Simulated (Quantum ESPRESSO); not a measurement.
# 1H-TaSe₂ monolayer: X-ray emission and the states behind it

1H-TaSe₂ monolayer; a = 3.430 Å in the plane. A PBEsol calculation by Quantum ESPRESSO (a plane-wave cutoff of 544 eV and 12 × 12 × 1 k-points). Each emission line was made from the density of states around the emitting atom, broadened by 0.2 eV (Gaussian, full width), by the core hole's lifetime and by 0.03 eV more for each eV of depth, for the lifetime of the hole that is left in the band, without transition matrix elements; energies count from the Fermi level, not from the core level.

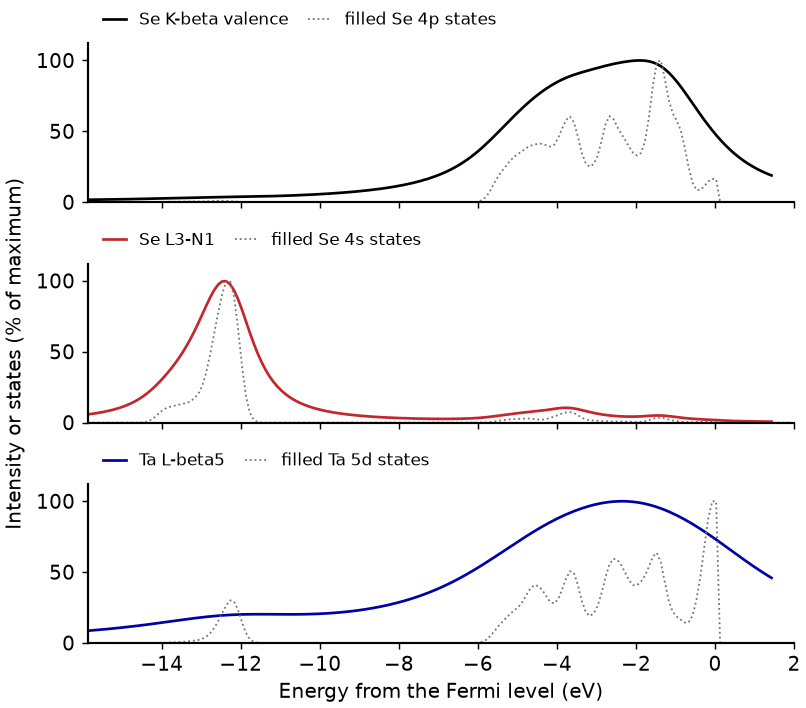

Maxima of at least 15 % of a line's height: Se K-beta valence at −1.9 eV; Se L3-N1 at −12.4 eV; Ta L-beta5 at −2.3 eV. Each line shows only some of the states around its own atom: Se K-beta valence the p states of Se; Se L3-N1 the s states of Se; Ta L-beta5 the d states of Ta.

Spin–orbit coupling is left out; with Ta it would split and shift some states. The real material distorts into a charge-density wave below some temperature, which this small cell can't hold.

Measured cost of this study's runs, whether or not they are used above (TaSe2, 3 atoms, k-mesh 12×12×1, cutoff 544.2 eV), all on 4 MPI ranks of AMD EPYC 9R14 (Zen 4), shared host:

| program | run | level | wall time |
| --- | --- | --- | --- |
| Quantum ESPRESSO's pw.x | SCF | PBEsol, spin-polarised | 26 s |
| Quantum ESPRESSO's projwfc.x | projections | PBEsol | 1.7 s |

Each time is that of one step. Some steps read the files of earlier runs, which need not all be listed here.

[This study's Quantum ESPRESSO runs used version 7.5.]
